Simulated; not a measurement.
# Two runs on GdO

System: GdO (4 atoms in the cell).
Method of run 1: DFT, PBE, all-electron PAW with datasets made for the crystal, scalar-relativistic, spin-polarised.

The structure derives from an entry of the Crystallography Open Database. Text and figures count atoms from 1; the logs count them from 0 in places.

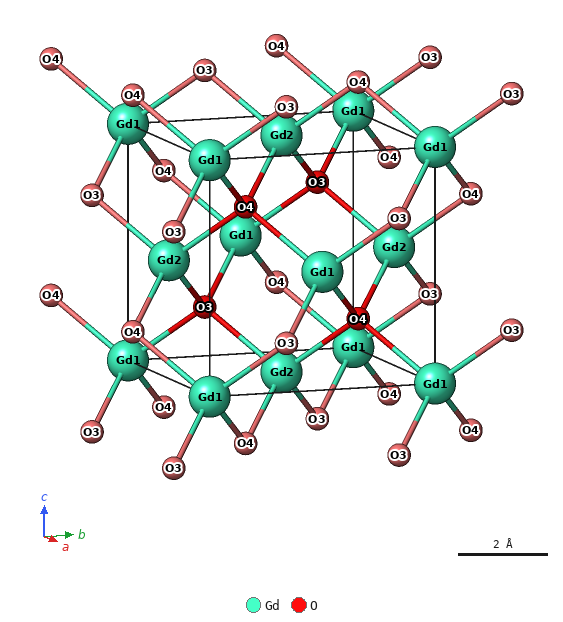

Figure 1. The input geometry (ball-and-stick view of the cell 2 times as large as that of the calculation, set on its symmetry axes, seen slightly off an axis; neighbours outside the cell are drawn fainter; atoms are numbered from 1 in the order of the input). Near neighbours in the crystal (not all of them lie inside the picture): Gd has 4 O at 2.34 Å; O has 4 Gd at 2.34 Å.

### Input, run 1
```yaml
crystal:
  lattice:
    - [0.0, -2.7, 2.7]
    - [0.0, 2.7, 2.7]
    - [-5.4, 0.0, 0.0]
  atoms:
    - { symbol: Gd, position: [0.0, 0.0, 0.0], spin: 7.0 }
    - { symbol: Gd, position: [0.5, 0.5, 0.5], spin: 7.0 }
    - { symbol: O, position: [0.0, 0.5, 0.75] }
    - { symbol: O, position: [0.5, 0.0, 0.25] }
magnetization:
  spin_polarized: true
kpoints:
  mp_grid: { grid: [9, 9, 7] }
scf:
  occupations: { method: fermi_dirac, width: 0.03 }
hamiltonian:
  xc: pbe
  pseudopotentials: { kind: all_electron, datasets: crystal }
output:
  forces: true
  stress: true
  eigenvalues: true
```

Launched with:
```bash
dft run input.yaml --threads 2 --pin off --max-ram 6144MiB --backend cpu --events-out ev --progress --plain --runs-dir out
```

Hardware: 2 threads of Arm Neoverse V1, 24 GiB of memory available, shared host.

### Output, shortened to warnings, some set-up lines, iterations and results (run 1)
```
WARN: the search for the magnetic state of this step took 15 SCF iterations with frozen cores. It stayed in its first state, in which the spheres begin. It saw a lower state and didn't keep it. A lower state may remain. Its SCFs, which print nothing, raised: other_magnetic_order. The starting moments (-7.00, 7.00, 0.00, 0.00 Bohr magnetons, atom by atom) can lead lower
Basis set: ecut = 340 eV, 1093 PW (Γ), exchange–correlation on 48×48×72 points (8 copies of the dense FFT grid, shifted against one another)
Symmetry: 16 space group operations
k-points: 60 of 567 (time reversal used)
Initial density: read from a saved state, or passed on in memory by an earlier SCF of this step, an earlier step, the calling program or the single point that the run made first
[...]
SCF iter   1: F=—  HF=-617489.099331 eV  |F-HF|=—  |Δ(HF+E_count)|=         —  Δρ=6.54e-3 (↑3.55e-3 ↓6.54e-3)  dr2=2.76e-2  dr2_m=1.40e-2  M=14.924 μB ∫|m|=15.017 μB  …
SCF iter   2: F=—  HF=-617489.087790 eV  |F-HF|=—  |Δ(HF+E_count)|=   1.15e-2  Δρ=2.98e-3 (↑2.98e-3 ↓2.34e-3)  dr2=1.37e-2  dr2_m=4.18e-4  M=15.126 μB ∫|m|=15.187 μB  …
SCF iter   3: F=—  HF=-617489.082951 eV  |F-HF|=—  |Δ(HF+E_count)|=   4.84e-3  Δρ=1.66e-3 (↑1.66e-3 ↓9.89e-4)  dr2=1.29e-3  dr2_m=6.11e-4  M=15.067 μB ∫|m|=15.136 μB  …
SCF iter   4: F=—  HF=-617489.082100 eV  |F-HF|=—  |Δ(HF+E_count)|=   8.51e-4  Δρ=6.34e-4 (↑3.63e-4 ↓6.34e-4)  dr2=5.56e-4  dr2_m=2.30e-5  M=15.097 μB ∫|m|=15.160 μB  …
SCF iter   5: F=—  HF=-617489.084910 eV  |F-HF|=—  |Δ(HF+E_count)|=   2.81e-3  Δρ=1.99e-4 (↑1.20e-4 ↓1.99e-4)  dr2=3.01e-5  dr2_m=8.95e-6  M=15.082 μB ∫|m|=15.146 μB  …
SCF iter   6: F=—  HF=-617489.084914 eV  |F-HF|=—  |Δ(HF+E_count)|=   3.74e-6  Δρ=1.93e-4 (↑1.93e-4 ↓1.92e-4)  dr2=7.81e-5  dr2_m=2.52e-6  M=15.083 μB ∫|m|=15.147 μB  …
SCF iter   7: F=—  HF=-617489.084903 eV  |F-HF|=—  |Δ(HF+E_count)|=   1.13e-5  Δρ=9.22e-5 (↑4.31e-5 ↓9.22e-5)  dr2=6.24e-6  dr2_m=2.29e-6  M=15.081 μB ∫|m|=15.146 μB  …
SCF iter   8: F=—  HF=-617489.084904 eV  |F-HF|=—  |Δ(HF+E_count)|=   8.02e-7  Δρ=6.60e-5 (↑3.46e-5 ↓6.60e-5)  dr2=5.20e-6  dr2_m=9.11e-7  M=15.080 μB ∫|m|=15.145 μB  …
SCF iter   9: F=-617489.084903 eV  HF=-617489.084903 eV  |F-HF|=2.27e-8  |Δ(HF+E_count)|=   7.10e-7  Δρ=3.60e-6 (↑3.43e-6 ↓3.60e-6)  dr2=5.83e-8  dr2_m=9.48e-10  M=15.082 μB …
SCF 1 converged in 9 iterations: F = -617489.084898 eV  dr2 = 5.83e-8
  Residual-converged pass: ⟨swp⟩=4.2  Hψ=12539  notcnv=0  max |occ|·‖R‖ = 6.5e-6 eV (tolerance 6.7e-6 eV)  dr2=5.50e-8  dr2_m=7.87e-10  dr2_onsite=2.33e-8  max |Δocc| = 1.0e-8
SCF converged after 9 iterations
Magnetization: 15.0816 μB (31.5408 up, 16.4592 down)
Absolute magnetization: 15.1458 μB (∫|ρ↑−ρ↓|)
Spin contamination: 0.0448 ħ² per cell (⟨S²⟩ above its minimum at these occupations)
Per-site moments (μB) at R_I (Å): [(6.826384343667207, 0.9645357934649185), (6.826384343667206, 0.9645357934649187), (-0.005991397152995129, 0.9645357934649185), (-0.005991397152995075, 0.9645357934649187)]
Free energy (F): -617489.084898 eV
Harris-Foulkes:  -617489.084898 eV  (|F-HF|=2.27e-8)
Internal energy: -617489.072259 eV  (E = F + TS)
E sigma→0 (E₀):  -617489.078579 eV
Entropy (-TS):   -0.012639 eV (-3.160 meV/atom)
Past the cutoff: the bands carry plane waves up to 1.75 times it, of which those up to 1.5 times it add -0.000332 eV an atom, each by itself; the spheres take 0.000308 eV an atom off the energy for waves past 1.75 times it
By the cutoff:   a pressure is off by up to 0.007 GPa (1.2 times the spheres' own share and the shells' term, over an atom's volume, and 0.004 GPa: a bound that held against runs at twice the plane waves)
Past the cutoffs: a stress includes 0.0015 GPa for waves and charges beyond them, in addition to the slope of what the spheres take
In the spheres:  the bands' charges fall short by 2.2e-6 e at most (sound up to 1e-3)
Fermi energy:    14.186153 eV
--- Per-component energies (eV) ---
  E_band       = 35.966540
  E_kinetic    = 783.406522
  E_local      = -4311.121249  (includes V_loc(G=0)·N_el)
  E_nonlocal   = 390.239421
  E_hartree    = 2033.805230
  E_xc         = -353.924428
  E_vxc        = -458.222576  (∫ρ·V_xc dr)
  E_paw        = -622583.452905  (= ΣΔE_a)
  E_vpaw       = -11851.169313  (= ΣTr[D̂ρ^β])
  E_ewald      = -4863.262976
  E_smearing   = -0.012639  (= −TS)
  E_closure    = 11415.238126  (closes the sum)
  Σ components = -617489.084898   (vs F -617489.084898, Δ=0.00e0)
  The terms above E_closure are by the made datasets' own strengths, without shells solved beside the bands.
--- Forces (eV/Å), atoms counted from 1 ---
  atom   1  Gd     0.00000000     0.00000000    -0.00000000
  atom   2  Gd     0.00000000     0.00000000    -0.00000000
  atom   3  O     -0.00000000     0.00000000     0.00000000
  atom   4  O      0.00000000     0.00000000     0.00000000
  max |Σ_I F_I| component: 6.94e-17 eV/Å
--- Stress (GPa, compression-positive) ---
       -0.686015       0.000000       0.000000
        0.000000      -0.617402      -0.000000
        0.000000      -0.000000      -0.617402
  P = ⅓ Tr σ = -0.6403 GPa (-6.403 kbar)
```

For run 2 the input was changed thus:
```diff
-    - { symbol: Gd, position: [0.5, 0.5, 0.5], spin: 7.0 }
+    - { symbol: Gd, position: [0.5, 0.5, 0.5], spin: -7.0 }
```

Predict how the results change.

With the same functional and potentials, run 2 lies 16.5 meV per atom higher. The net moment of the cell goes from 15.08 to 0.00 μB. The pressure goes from −0.64 to −0.97 GPa. The number of SCF iterations is the same. On the same kind of shared host run 2 took about 0.68 times as long.

### Output, shortened to warnings, some set-up lines, iterations and results (run 2)
```
Basis set: ecut = 340 eV, 1093 PW (Γ), exchange–correlation on 48×48×72 points (8 copies of the dense FFT grid, shifted against one another)
Symmetry: 8 space group operations
k-points: 60 of 567 (time reversal used)
Initial density: read from a saved state, or passed on in memory by an earlier SCF of this step, an earlier step, the calling program or the single point that the run made first
[...]
SCF iter   1: F=—  HF=-617489.042811 eV  |F-HF|=—  |Δ(HF+E_count)|=         —  Δρ=5.76e-3 (↑5.76e-3 ↓5.76e-3)  dr2=5.05e-2  dr2_m=1.29e-2  M=0.000 μB ∫|m|=13.632 μB  β_m=0.30 …
SCF iter   2: F=—  HF=-617489.025197 eV  |F-HF|=—  |Δ(HF+E_count)|=   1.76e-2  Δρ=2.01e-3 (↑2.01e-3 ↓2.01e-3)  dr2=6.88e-3  dr2_m=2.52e-4  M=0.000 μB ∫|m|=13.742 μB  β_m=0.36 …
SCF iter   3: F=—  HF=-617489.017630 eV  |F-HF|=—  |Δ(HF+E_count)|=   7.57e-3  Δρ=1.19e-3 (↑1.19e-3 ↓1.19e-3)  dr2=1.67e-3  dr2_m=3.94e-4  M=0.000 μB ∫|m|=13.717 μB  β_m=0.59 …
SCF iter   4: F=—  HF=-617489.016262 eV  |F-HF|=—  |Δ(HF+E_count)|=   1.37e-3  Δρ=9.28e-4 (↑9.28e-4 ↓9.28e-4)  dr2=1.61e-3  dr2_m=1.88e-4  M=0.000 μB ∫|m|=13.746 μB  β_m=0.77 …
SCF iter   5: F=—  HF=-617489.018914 eV  |F-HF|=—  |Δ(HF+E_count)|=   2.65e-3  Δρ=3.31e-4 (↑3.31e-4 ↓3.31e-4)  dr2=2.86e-4  dr2_m=2.11e-6  M=0.000 μB ∫|m|=13.735 μB  β_m=0.77 …
SCF iter   6: F=—  HF=-617489.018895 eV  |F-HF|=—  |Δ(HF+E_count)|=   1.91e-5  Δρ=2.82e-4 (↑2.82e-4 ↓2.82e-4)  dr2=1.87e-4  dr2_m=1.33e-7  M=0.000 μB ∫|m|=13.734 μB  β_m=0.64 …
SCF iter   7: F=—  HF=-617489.018844 eV  |F-HF|=—  |Δ(HF+E_count)|=   5.13e-5  Δρ=2.54e-5 (↑2.54e-5 ↓2.54e-5)  dr2=1.24e-6  dr2_m=5.47e-8  M=0.000 μB ∫|m|=13.733 μB  β_m=0.82 …
SCF iter   8: F=—  HF=-617489.018843 eV  |F-HF|=—  |Δ(HF+E_count)|=   2.69e-7  Δρ=1.38e-5 (↑1.38e-5 ↓1.38e-5)  dr2=4.23e-7  dr2_m=2.77e-8  M=0.000 μB ∫|m|=13.733 μB  β_m=0.91 …
SCF iter   9: F=-617489.018850 eV  HF=-617489.018850 eV  |F-HF|=3.42e-8  |Δ(HF+E_count)|=   6.64e-6  Δρ=3.64e-6 (↑3.64e-6 ↓3.64e-6)  dr2=3.92e-8  dr2_m=2.64e-9  M=0.000 μB …
SCF 1 converged in 9 iterations: F = -617489.018847 eV  dr2 = 3.92e-8
  Residual-converged pass: ⟨swp⟩=3.8  Hψ=5520  notcnv=0  max |occ|·‖R‖ = 6.6e-6 eV (tolerance 6.7e-6 eV)  dr2=3.90e-8  dr2_m=2.67e-9  dr2_onsite=3.90e-8  max |Δocc| = 1.3e-9
SCF converged after 9 iterations
Magnetization: 0.0000 μB (24.0000 up, 24.0000 down)
Absolute magnetization: 13.7327 μB (∫|ρ↑−ρ↓|)
Spin contamination: 6.9375 ħ² per cell (⟨S²⟩ above its minimum at these occupations)
Per-site moments (μB) at R_I (Å): [(6.6418897874076475, 0.9645357934649185), (-6.6418897827035845, 0.9645357934649187), (-1.8053876339593042e-9, 0.9645357934649185), (-1.8053888037822934e-9, 0.9645357934649187)]
Free energy (F): -617489.018847 eV
Harris-Foulkes:  -617489.018847 eV  (|F-HF|=3.42e-8)
Internal energy: -617488.993424 eV  (E = F + TS)
E sigma→0 (E₀):  -617489.006136 eV
Entropy (-TS):   -0.025423 eV (-6.356 meV/atom)
Past the cutoff: the bands carry plane waves up to 1.75 times it, of which those up to 1.5 times it add -0.000302 eV an atom, each by itself; the spheres take 0.000321 eV an atom off the energy for waves past 1.75 times it
By the cutoff:   a pressure is off by up to 0.007 GPa (1.2 times the spheres' own share and the shells' term, over an atom's volume, and 0.004 GPa: a bound that held against runs at twice the plane waves)
Past the cutoffs: a stress includes 0.0014 GPa for waves and charges beyond them, in addition to the slope of what the spheres take
In the spheres:  the bands' charges fall short by 1.7e-6 e at most (sound up to 1e-3)
Fermi energy:    14.085413 eV
--- Per-component energies (eV) ---
  E_band       = 45.222437
  E_kinetic    = 780.605442
  E_local      = -4321.262350  (includes V_loc(G=0)·N_el)
  E_nonlocal   = 392.953520
  E_hartree    = 2042.374782
  E_xc         = -352.209174
  E_vxc        = -455.960602  (∫ρ·V_xc dr)
  E_paw        = -622592.820950  (= ΣΔE_a)
  E_vpaw       = -11860.478891  (= ΣTr[D̂ρ^β])
  E_ewald      = -4863.262976
  E_smearing   = -0.025423  (= −TS)
  E_closure    = 11424.628281  (closes the sum)
  Σ components = -617489.018847   (vs F -617489.018847, Δ=0.00e0)
  The terms above E_closure are by the made datasets' own strengths, without shells solved beside the bands.
--- Forces (eV/Å), atoms counted from 1 ---
  atom   1  Gd     0.00000000     0.00000000    -0.00000000
  atom   2  Gd     0.00000000     0.00000000     0.00000000
  atom   3  O     -0.00000001     0.00000000    -0.00000000
  atom   4  O      0.00000001     0.00000000    -0.00000000
  max |Σ_I F_I| component: 1.39e-17 eV/Å
--- Stress (GPa, compression-positive) ---
       -1.006401       0.000000       0.000000
       -0.000000      -0.956038       0.000000
        0.000000       0.000000      -0.956038
  P = ⅓ Tr σ = -0.9728 GPa (-9.728 kbar)
```

### The two runs side by side

| quantity | run 1 | run 2 |
| --- | --- | --- |
| outcome | converged | converged |
| free energy per atom (eV) | −154372.2712 | −154372.2547 |
| energy per atom, smearing taken to zero (eV) | −154372.2696 | −154372.2515 |
| net moment of the cell (μB) | 15.08 | 0.00 |
| absolute moment of the cell (μB) | 15.15 | 13.73 |
| pressure (GPa) | −0.64 | −0.97 |
| largest force (eV/Å) | 0.000 | 0.000 |
| SCF iterations | 9 | 9 |
| irreducible k-points | 60 | 60 |
| plane waves at Γ | 1093 | 1093 |
| wall time (shared host) | 2.1 min | 86 s |
